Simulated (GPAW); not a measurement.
Consider KF (Carobbiite, Fm-3m).

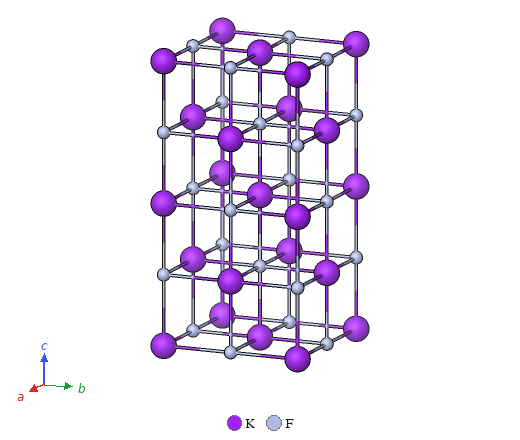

The structure (potassium purple, fluorine light blue). 1×1×2 conventional cells are drawn. Some periodic images of atoms are drawn too.

```xyz
2
Lattice="0.0000 2.6719 2.6719 2.6719 0.0000 2.6719 2.6719 2.6719 0.0000" Properties=species:S:1:pos:R:3 pbc="T T T"
K     0.0000    0.0000    0.0000
F     2.6719    2.6719    2.6719
```

Absorber: atom 2, with 6 K at 2.67 Å (octahedral, site symmetry m-3m). Method: GPAW, PBE, full core hole (charged cell), 12-atom cell with 6.5 Å between holes, 4×3×4 k points, dipole transitions, Gaussian full width 0.9 eV up to 4 eV, rising linearly to 3.5 eV at 25 eV.

Q: What does the F K edge look like?

Main maxima up to 24 eV above the zero (height): 2.7 eV (3.17), 5.7 eV (1.61), 11.5 eV (0.76) and 18.1 eV (1.94). A K edge sees empty p states on the absorber. The total-energy difference plus the lowest empty eigenvalue puts the zero at 694.43 eV. One term is added: -9.97 eV, since the hole is spin-paired here and a spin-polarised one costs that much less in the free atom (computed apart). The photon energy is then 684.46 eV. The functional and the charged cell's background leave an error of a few eV in such absolute values.

The F K spectrum (energy from the lowest empty level; intensity scaled to a mean of 1 over the first 20 eV):

```
E (eV)  intensity
  -2.0       0.00
  -0.5       0.00
   1.0       0.09
   2.5       2.80
   4.0       0.66
   5.5       1.55
   7.0       1.19
   8.5       0.54
  10.0       0.58
  11.5       0.76
  13.0       0.48
  14.5       0.54
  16.0       1.14
  17.5       1.82
  19.0       1.69
  20.5       0.85
  22.0       0.52
  23.5       0.59
  25.0       0.82
  26.5       0.96
  28.0       0.90
  29.5       0.73
```

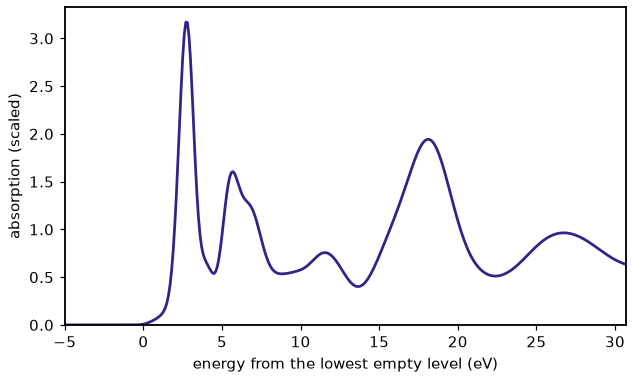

The F K edge.

The mesh is coarse (0.34 Å⁻¹ between points), so small maxima may be mesh ripples. Lifetime broadening is put in by hand, and intensities beyond about 20 eV depend on it and on the partial waves; weight that the partial waves miss at high energy is lost. The structure is a published determination, not relaxed.

Measured cost of the runs behind these results (GPAW, PBE, KF, cutoff 500 eV), all on 4 MPI ranks of Intel Xeon Platinum 8488C (Sapphire Rapids), shared host:

| run | atoms | k-mesh | spectrum's k-mesh | empty bands | core hole | wall time |
| --- | --- | --- | --- | --- | --- | --- |
| SCF | 2 | 8×8×8 | – | – | – | 5.2 s |
| core-level spectrum | 12 | 3×3×3 | 4×3×4 | 139 | FCH | 89 s |

[Banner, clock and machine lines of the logs are left out without a mark of their own.]

[Logs are printed without paths, hosts, clocks, repeated set-up lines and the standing remarks that a program may print on its own settings, such as how far it seeks lower states.]

[Hosts, paths, dates, database ids (printed as entryN), source tags and the programs' standing remarks are cut or masked in the printed files.]

[Lists of maxima count a maximum above −3 eV only where it reaches 4 % of the highest in the window and stands out from its surroundings by 2 % of it (1.5 % where it reaches 55 %); shoulders and weaker maxima are passed over, and of the rest the first, up to two pre-edge ones and the few strongest are named.]
